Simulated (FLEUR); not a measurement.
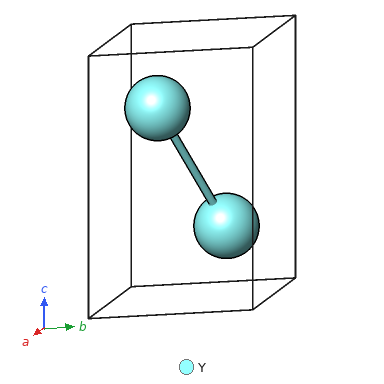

System: Y, space group P6_3/mmc (No. 194). The picture shows the conventional cell.

The given structure:
```yaml
crystal:
  lattice:
    - [3.64740, 0.00000, 0.00000]
    - [-1.82370, 3.15874, 0.00000]
    - [0.00000, 0.00000, 5.73060]
  atoms:
    - { symbol: Y, position: [0.66667, 0.33333, 0.75000] }
    - { symbol: Y, position: [0.33333, 0.66667, 0.25000] }
```

Method: all-electron LAPW DFT, no spin polarisation; energies at scaled volumes of the given cell, shape and fractions fixed, counted from the fit's minimum, third-order Birch-Murnaghan fit (FLEUR MaX-R8.1 (later development tree)). Level: AM05.

- k mesh: 8×8×5
- occupations: Fermi–Dirac
- smearing width: 0.05 eV
- potentials: all electron
- program settings: basis FLAPW, kmax 4.1 1/bohr

Predict the energy against volume. The volume takes the values 31.03, 31.69, 33.01, 34.33, 34.99 Å³/atom.

A third-order Birch–Murnaghan fit gives V0 = 31.75 Å³/atom, B0 = 41.2 GPa and B′ = 3.1. The energy is 2.13 meV/atom at volume 31.03 Å³/atom and 37.35 meV/atom at 34.99 Å³/atom; the lowest computed point is at volume 31.69 Å³/atom (0.04 meV/atom), and no other minimum shows.

```
volume (Å³/atom)  energy (meV/atom)
           31.03               2.13
           31.69               0.04
           33.01               6.12
           34.33              24.38
           34.99              37.35
```

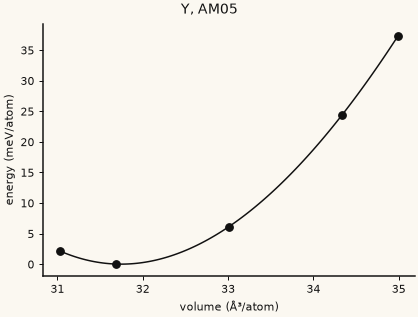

Limits of the calculation: shape and atomic fractions are frozen while scaling, which makes layered, chain and framework solids too stiff.
